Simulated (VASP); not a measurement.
# Electron bands of SnSe, by element

SnSe in the cubic space group Fm3̄m, with a = 6.020 Å. Calculated in VASP with the r²SCAN functional (6 × 6 × 6 k-points). The size of the dots shows how much of each state lies on each element, as shares of the weight projected on atoms.

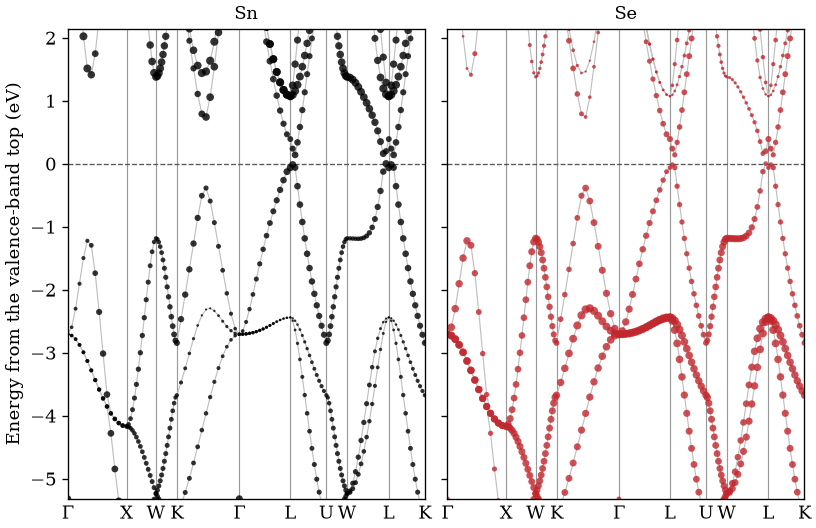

At the valence-band top, between L and W (about 7 % of the way from L), 70 % of the weight lies on Sn and 30 % on Se. At the conduction-band bottom, between L and U (about 13 % of the way from L), 63 % of the weight lies on Sn and 37 % on Se. On the lines shown, the highest filled state is between L and W (about 7 % of the way from L), the lowest empty one between L and U (about 13 % of the way from L). The gap between them is 0.14 eV and indirect; the smallest vertical gap is 0.20 eV, between L and W (about 7 % of the way from L). The run leaves out spin–orbit coupling, which for Sn splits and shifts bands noticeably.

Run time: 63 s on 2 MPI ranks of Intel Xeon 6975P-C (Granite Rapids), shared host (VASP, SCF and bands, r2SCAN, SnSe, 2 atoms, k-mesh 6×6×6, cutoff 400 eV).
